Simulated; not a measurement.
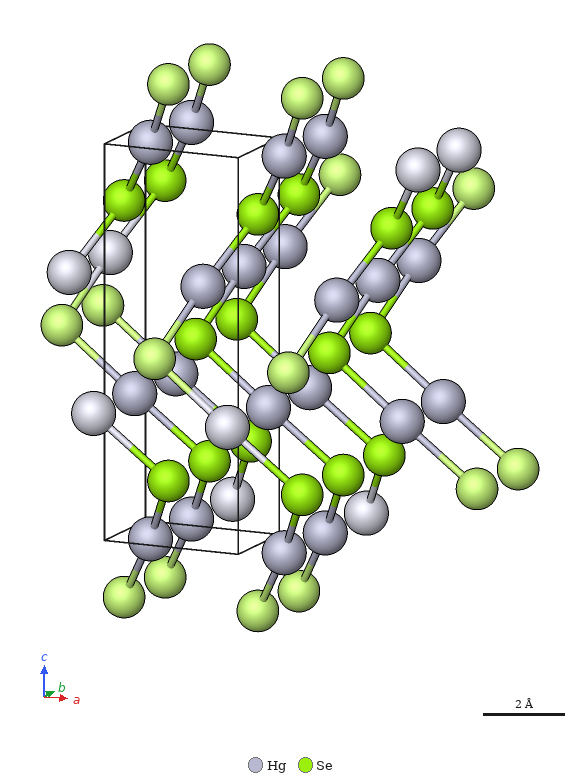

Figure 1. The structure as given in the input (ball-and-stick view of the cell of the calculation, repeated 2 × 2 × 1, seen slightly off an axis; neighbours outside the cell are drawn fainter). An atom can appear more than once, as a periodic image. Near neighbours in the periodic cell (some may lie outside the picture): Hg has 2 Se at 2.52 Å; Se has 2 Hg at 2.52 Å.

# Single-point calculation of HgSe

The run: single-point calculation of HgSe (6 atoms in the cell). Method and program: DFT PBE, scalar-relativistic, plane waves, PAW, no spin polarisation.

The structure derives from a Materials Project entry. It belongs to a series of runs on one base structure; here: formal polarisation by the Berry phase.

The program's output:
```
Engine: dft, x86_64-unknown-linux-gnu
Pseudopotentials: kind: paw
Pseudopotential: Hg, paw, valence charge 20, recommended cutoff 420 eV (normal), Hg.paw
Pseudopotential: Se, paw, valence charge 16, recommended cutoff 420 eV (normal), Se.paw
Functional definition: PBE
  parameter kappa = 0.804
  parameter beta = 0.06672455060314922
  exchange = pbe_x(kappa = kappa, mu = beta*pi^2/3)
  correlation = pbe_c(beta = beta)
Crystal: 6 atoms, lattice volume = 179.808 Å³
Basis set: ecut = 420 eV, 3507 PW (Γ), exchange–correlation on 64×64×144 points (8 copies of the dense FFT grid, shifted against one another)
Bands: 65, of which v1, the nominal top of the filled ones, is band 54 counted from 1 (53 counted from 0)
Symmetry: 6 space group operations
Space group: P3221 (ITA 154), of the structure as read, at distance tolerance 5.6e-5 Å
k-points: 35 of 256 (time reversal used)
Non-local potential: Hg, projectors of the file, l = 0: 3, l = 1: 2, l = 2: 2, l = 3: 1
Non-local potential: Se, projectors of the file, l = 0: 2, l = 1: 2, l = 2: 3, l = 3: 1
PAW form: soft (Blöchl's): semilocal exchange-correlation on the pseudo side does not see the compensation charge
PAW one-centre angular grid: Hg, 590 points (default); XC on 64 Gauss nodes
PAW one-centre angular grid: Se, 590 points (default); XC on 64 Gauss nodes
Initial density: superposition of atomic densities (neutral atoms: chi_scale 0, normalization atom), corrected by the library's trained network
Initial wavefunctions: pseudopotential atomic-orbital guess
Functional: x = pbe(κ = 0.804, μ = 0.2195149727645171), c = pbe(β = 0.06672455060314922)
SCF iter   1: F=—  HF=-57848.725670 eV  |F-HF|=—  |Δ(HF+E_count)|=         —  Δρ=1.35e-3  dr2=3.05e-3  ethr=1.77e-3  ⟨swp⟩=5.0  Hψ=6765  notcnv=0  defer=308
preconditioner: auto → Resta (q_TF=auto, 2.506 Å⁻¹)  ε∞=4.7  [insulator: Δε(μ)=1.184 eV  Ē_g=10.574 eV  n_scr=48 (ndim 8)  ℏωp=20.3 eV  f_vac=0.127  ε∞_Penn≈4.7]
SCF iter   2: F=—  HF=-57848.730753 eV  |F-HF|=—  |Δ(HF+E_count)|=   5.08e-3  Δρ=6.28e-4  dr2=4.86e-4  ethr=2.82e-6  ⟨swp⟩=2.5  Hψ=3761  notcnv=0  defer=314
SCF iter   3: F=—  HF=-57848.731072 eV  |F-HF|=—  |Δ(HF+E_count)|=   3.19e-4  Δρ=2.32e-4  dr2=8.42e-5  ethr=4.50e-7  ⟨swp⟩=2.0  Hψ=3683  notcnv=0  defer=311
SCF iter   4: F=—  HF=-57848.731154 eV  |F-HF|=—  |Δ(HF+E_count)|=   8.23e-5  Δρ=6.22e-5  dr2=8.28e-6  ethr=7.79e-8  ⟨swp⟩=2.3  Hψ=3243  notcnv=0  defer=256
SCF iter   5: F=—  HF=-57848.731400 eV  |F-HF|=—  |Δ(HF+E_count)|=   2.45e-4  Δρ=2.73e-5  dr2=1.62e-6  ethr=7.67e-9  ⟨swp⟩=2.0  Hψ=3543  notcnv=0  defer=131
SCF iter   6: F=—  HF=-57848.731402 eV  |F-HF|=—  |Δ(HF+E_count)|=   1.95e-6  Δρ=5.52e-6  dr2=6.61e-8  ethr=1.50e-9  ⟨swp⟩=2.0  Hψ=3101  notcnv=0  defer=133
SCF iter   7: F=—  HF=-57848.731402 eV  |F-HF|=—  |Δ(HF+E_count)|=   1.02e-7  Δρ=1.31e-6  dr2=4.01e-9  ethr=6.12e-11  ⟨swp⟩=2.0  Hψ=3101  notcnv=0  defer=134
SCF iter   8: F=—  HF=-57848.731402 eV  |F-HF|=—  |Δ(HF+E_count)|=   5.85e-9  Δρ=4.20e-7  dr2=4.22e-10  ethr=3.71e-12  ⟨swp⟩=2.0  Hψ=3103  notcnv=0  defer=134
SCF iter   9: F=—  HF=-57848.731402 eV  |F-HF|=—  |Δ(HF+E_count)|=  4.00e-10  Δρ=2.20e-7  dr2=8.33e-11  ethr=1.00e-12  ⟨swp⟩=2.0  Hψ=2884  notcnv=0  defer=134
SCF iter  10: F=-57848.731402 eV  HF=-57848.731402 eV  |F-HF|=1.46e-11  |Δ(HF+E_count)|=  2.91e-11  Δρ=3.97e-8  dr2=2.99e-12  ethr=1.00e-12  ⟨swp⟩=12.1  Hψ=13754  notcnv=0
SCF 1 converged in 10 iterations: F = -57848.731402 eV  dr2 = 2.99e-12
  greatest PAW one-centre occupation: 1.000 electrons in one spin orbital (limit 2), on the Hg atom at site 2 (counted from 0), in its partial waves of l = 0
```

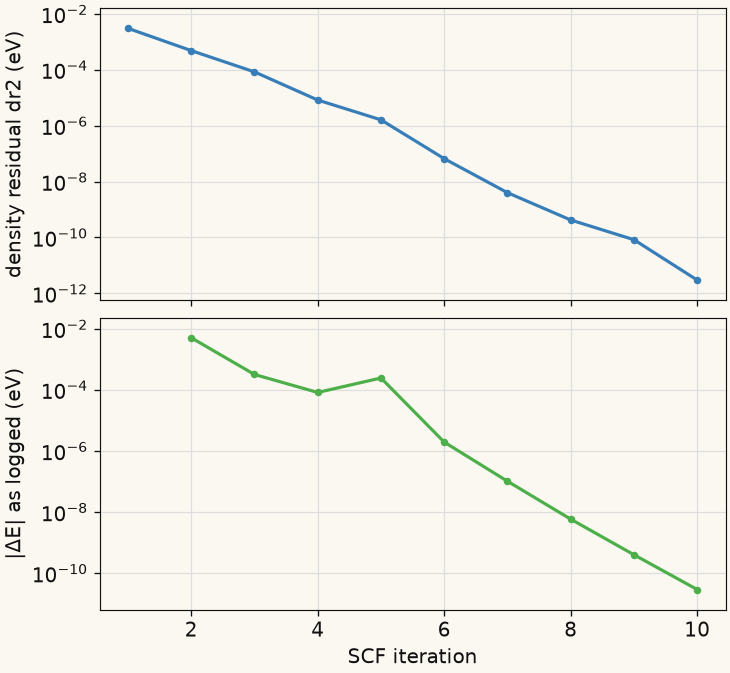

Figure 2. Convergence of the self-consistent field: density residual dr2 and size of the energy change against the SCF iteration. The residual falls at every step.

```
NSCF: frozen V_eff on 37 k-points
SCF converged after 10 iterations
Free energy (F): -57848.731402 eV
Harris-Foulkes:  -57848.731402 eV  (|F-HF|=1.46e-11)
Internal energy: -57848.731402 eV  (E = F + TS)
E sigma→0 (E₀):  -57848.731402 eV
Fermi energy:    7.546765 eV
--- Per-component energies (eV) ---
  E_band       = -2699.966093
  E_kinetic    = 2161.820857
  E_local      = -17328.158836  (includes V_loc(G=0)·N_el)
  E_nonlocal   = -1568.181613
  E_hartree    = 7890.606329
  E_xc         = -971.120563
  E_vxc        = -1077.447846  (∫ρ·V_xc dr)
  E_paw        = -35568.098893  (= ΣΔE_a)
  E_vpaw       = -669.212302  (= ΣTr[D̂ρ^β])
  E_aug_tail   = 0.001015  (compensation charges beyond the density's cutoff)
  E_ewald      = -12465.599698
  E_smearing   = -0.000000  (= −TS)
  E_closure    = -0.000000  (closes the sum)
  Σ components = -57848.731402   (vs F -57848.731402, Δ=0.00e0)
--- Forces (eV/Å), atoms counted from 1 ---
  atom   1  Hg    -0.00073500     0.00127306     0.00000000
  atom   2  Hg    -0.00073500    -0.00127306    -0.00000000
  atom   3  Hg     0.00147001    -0.00000000     0.00000000
  atom   4  Se     0.00046592    -0.00080700    -0.00000000
  atom   5  Se     0.00046592     0.00080700     0.00000000
  atom   6  Se    -0.00093184     0.00000000    -0.00000000
  max |Σ_I F_I| component: 1.44e-17 eV/Å
--- Stress (GPa, compression-positive) ---
        0.000333      -0.000000       0.000000
       -0.000000       0.000333       0.000000
        0.000000       0.000000       0.002745
  P = ⅓ Tr σ = 0.0011 GPa (0.011 kbar)
--- Band table (eV; the first three rows and the last of 35) ---
  k-point 0: bands = ["-106.6302", "-106.6302", "-106.6302", "-55.1966", "-55.1966", "-55.1961", "-55.0319", "-55.0318", "-55.0318", "-55.0200", "-55.0200", "-55.0198", "-39.4522", "-39.4522", "-39.4516", "-39.4494", "-39.4493", "-39.4493", "-39.3311", "-39.3311", "-39.3311", "-39.3000", "-39.3000", "-39.3000", "-39.2721", "-39.2720", "-39.2720", "-5.2935", "-4.5861", "-4.5861", "0.6550", "0.6550", "1.0431", "1.1107", "1.1107", "1.2890", "1.3833", "1.4372", "1.4372", "1.6229", "1.6229", "1.6705", "1.6705", "1.7201", "1.7292", "3.6679", "3.6679", "5.5615", "6.0682", "6.3264", "6.3264", "7.4409", "7.5161", "7.5161", "8.7290", "10.4480", "10.4480", "11.6585", "11.6585", "12.4843", "13.3668", "13.3668", "14.1067", "15.7908", "16.0506"]
  k-point 1: bands = ["-106.6302", "-106.6302", "-106.6302", "-55.1968", "-55.1964", "-55.1961", "-55.0319", "-55.0319", "-55.0318", "-55.0201", "-55.0200", "-55.0199", "-39.4524", "-39.4520", "-39.4517", "-39.4494", "-39.4494", "-39.4493", "-39.3311", "-39.3311", "-39.3311", "-39.3000", "-39.3000", "-39.3000", "-39.2721", "-39.2720", "-39.2719", "-5.2395", "-4.8514", "-4.3633", "0.3862", "0.8647", "1.0073", "1.1588", "1.1688", "1.3236", "1.3620", "1.3747", "1.4566", "1.6206", "1.6418", "1.6452", "1.6994", "1.7044", "1.7314", "3.5614", "3.9549", "5.1228", "6.2625", "6.2934", "6.3648", "7.4583", "7.4968", "7.5371", "8.9626", "10.0954", "10.4248", "11.3907", "12.3788", "12.5449", "13.0021", "13.8143", "13.9736", "15.5384", "15.5872"]
  k-point 2: bands = ["-106.6302", "-106.6302", "-106.6302", "-55.1968", "-55.1962", "-55.1962", "-55.0319", "-55.0319", "-55.0317", "-55.0201", "-55.0199", "-55.0199", "-39.4525", "-39.4518", "-39.4518", "-39.4494", "-39.4494", "-39.4493", "-39.3311", "-39.3311", "-39.3311", "-39.3000", "-39.3000", "-39.3000", "-39.2721", "-39.2721", "-39.2719", "-5.0844", "-5.0844", "-4.2736", "0.2677", "0.9461", "0.9461", "1.2338", "1.2797", "1.2880", "1.2880", "1.4169", "1.4169", "1.6272", "1.6295", "1.6745", "1.6745", "1.7221", "1.7221", "3.5396", "4.4721", "4.4721", "6.2812", "6.3693", "6.3693", "7.4809", "7.4809", "7.5468", "9.5159", "9.5159", "10.3329", "11.3704", "12.7159", "12.7159", "13.3271", "13.3271", "14.0660", "15.3496", "15.3496"]
  k-point 34: bands = ["-106.6302", "-106.6302", "-106.6302", "-55.1968", "-55.1963", "-55.1963", "-55.0319", "-55.0319", "-55.0318", "-55.0201", "-55.0200", "-55.0200", "-39.4525", "-39.4518", "-39.4518", "-39.4494", "-39.4494", "-39.4493", "-39.3311", "-39.3311", "-39.3311", "-39.3000", "-39.3000", "-39.3000", "-39.2721", "-39.2721", "-39.2718", "-4.7904", "-4.7473", "-4.4261", "0.3786", "1.0941", "1.1139", "1.2636", "1.3428", "1.3471", "1.4173", "1.4772", "1.4953", "1.6634", "1.6668", "1.7140", "1.7151", "1.7598", "1.7693", "3.5151", "3.7464", "3.9074", "5.3066", "5.4088", "5.7198", "6.0237", "6.2633", "7.0248", "10.1181", "10.1663", "10.6565", "11.8456", "12.4409", "12.5118", "13.3768", "13.7583", "14.1630", "15.2070", "16.3957"]
--- Formal polarisation (Berry phase): one branch of a lattice of values; only differences between neighbouring runs are physical ---
  axis  mesh            electronic          ionic      p = total  spread (rad)  least overlap  resolved gap  δp at fixed H ≤   (phases in cycles; p mod 2; gap in eV; gap and δp judge the states as solved, not the mesh's step, its correction or the SCF's stop)
  b1    8×8×4           0.00000000    36.00000000    36.00000000      0.039621         0.8850        1.2128           2.2e-5
  b2    8×8×4          -0.00000000    36.00000000    36.00000000      0.039621         0.8850        1.2128           2.2e-5
  b3    8×8×4          -1.00000000    44.00000000    43.00000000      0.002302         0.9254        1.2128           1.3e-5
  quantum along a1:   0.05077457 e/Å² =    81.349823 µC/cm²
  quantum along a2:   0.05077457 e/Å² =    81.349823 µC/cm²
  quantum along a3:   0.11082778 e/Å² =   177.565676 µC/cm²
  P = (  0.45697109,   0.79149715,   2.38279722) e/Å² = (  732.148404,  1268.118234,  3817.662028) µC/cm²  (mod the quanta)
```

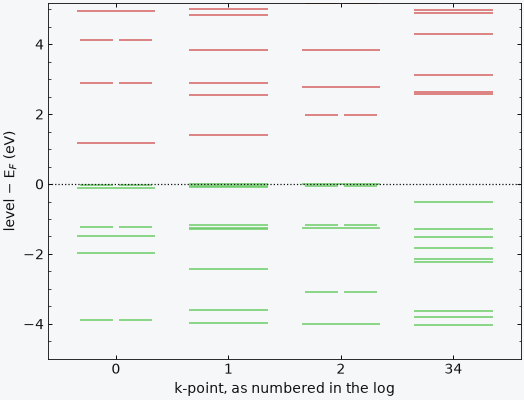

Figure 3. Kohn–Sham levels near the Fermi level (dotted) at the few k-points that the log prints; levels within 0.02 eV of each other stand side by side. Among these points the highest filled and lowest empty levels are 1.18 eV apart, which is the gap on the mesh.

This output came from the following input.

Input:
```yaml
crystal:
  lattice:
    - [4.5648380007, 0.0, 0.0]
    - [-2.2824190003, 3.9532656728, 0.0]
    - [0.0, 0.0, 9.9638636913]
  atoms:
    - { symbol: Hg, position: [0.0, 0.7368943549, 0.3333333333] }
    - { symbol: Hg, position: [0.2631056451, 0.2631056451, 0.0] }
    - { symbol: Hg, position: [0.7368943549, 0.0, 0.6666666667] }
    - { symbol: Se, position: [0.0, 0.4782803134, 0.8333333333] }
    - { symbol: Se, position: [0.5217196866, 0.5217196866, 0.5] }
    - { symbol: Se, position: [0.4782803134, 0.0, 0.1666666667] }
basis:
  ecutwfc: 420
  ecutrho_ratio: 4
kpoints:
  mp_grid: { grid: [8, 8, 4] }
hamiltonian:
  xc: pbe
scf:
  occupations: { method: fixed }
  convergence: { dr2_threshold: 1.0e-11 }
output:
  forces: true
  stress: true
  eigenvalues: true
  polarization: {}
```

Launch command:
```bash
dft run input.yaml --threads 8 --pin off --max-ram 15360MiB --backend cpu --events-out ev --progress --plain --runs-dir out
```

Key numbers:

| quantity | value |
| --- | --- |
| outcome | converged |
| space group (tolerance 0.01 Å) | P3₂21 (154) |
| electrons treated | 108 |
| free energy | −57848.7314 eV |
| Fermi energy | 7.547 eV |
| gap on the k-point mesh | 1.18 eV |
| pressure | 0.00 GPa |
| largest force (length of the vector) | 0.001 eV/Å |
| hardware | 8 threads of Intel Xeon @ 2.50GHz (Skylake/Cascade Lake), 32 GiB of memory available, shared host |
| wall time | 22 s (CPU time 2.7 min) |
| peak memory | 1.5 GiB |

Remarks:

Spin–orbit coupling is left out, which matters for Hg.
